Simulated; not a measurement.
# NaF: vibrational heat capacity

Villiaumite (NaF) in the cubic space group Fm3̄m, with a = 4.524 Å. The phonons behind the curve were computed with LDA by linear response on a 4 × 4 × 4 mesh of wavevectors (a plane-wave cutoff of 420 eV and 8 × 8 × 8 k-points).

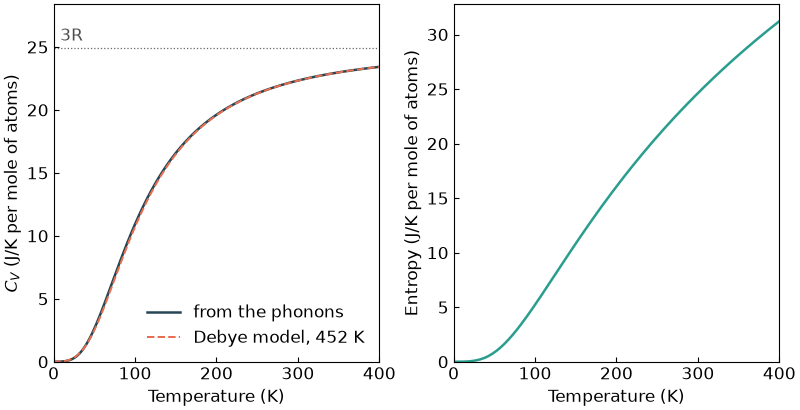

At 300 K the heat capacity is 22.3 J/K per mole of atoms, 90 % of the classical 3R = 24.9. Half of 3R is reached at 111 K and 90 % at 307 K. The highest phonon frequency is 421 cm⁻¹, which corresponds to 605 K: far below that temperature the stiffest modes are hardly excited. The dashed line is a Debye model with 452 K, taken from the second moment of the spectrum. It departs most near 78 K, where it is 0.3 J/K lower than the sum over the computed modes. The vibrational entropy at 300 K is 24.6 J/K per mole of atoms. All of this is harmonic, at constant volume.

The run (DFPT phonons, LDA, NaF, 2 atoms, k-mesh 8×8×8, cutoff 420 eV, q-mesh 4×4×4) took 32 s on 2 threads of AMD EPYC 9R14 (Zen 4), shared host.
